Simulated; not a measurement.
# VO₂F bilayer: X-ray emission and the states behind it

VO₂F bilayer; a = 3.106 Å and b = 3.860 Å in the plane. Calculated with the LDA+U functional (a plane-wave cutoff of 420 eV and 8 × 8 × 1 k-points). An effective U acts on V d (3.25 eV). Each emission line was made from the density of states around the emitting atom, broadened by 0.8 eV (Gaussian, full width), by the core hole's lifetime and by 0.08 eV more for each eV of depth, for the lifetime of the hole that is left in the band, without transition matrix elements; energies count from the valence-band top, not from the core level.

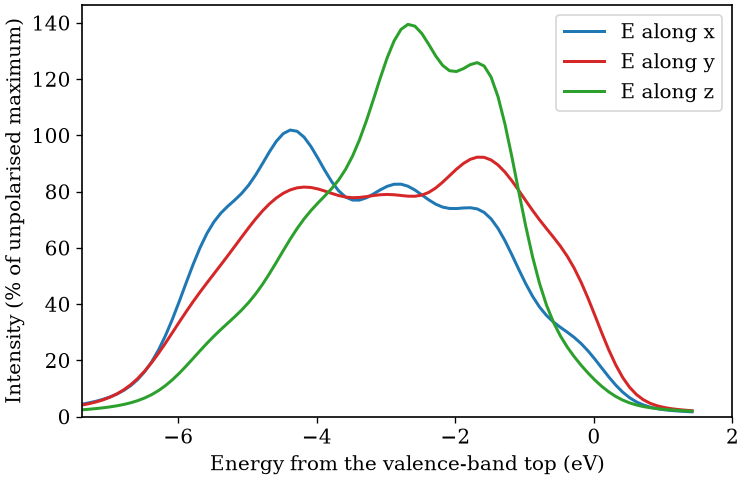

Peaks of over 60 % of a curve's maximum lie at −4.4, −2.8 and −1.8 eV with E along x; −4.2, −3.0 and −1.7 eV with E along y; −2.7 and −1.7 eV with E along z. The O K line shows p states of O, and light polarised along an axis picks the p orbitals that point along it. The difference between the curves is the anisotropy of these orbitals in the crystal.

Measured cost: 68 s on 4 threads of Arm Neoverse V1, shared host (SCF, states at listed k-points, fields at the nuclei and DOS, LDA+U, spin-polarised, VO2F, 8 atoms, k-mesh 8×8×1, cutoff 420 eV).
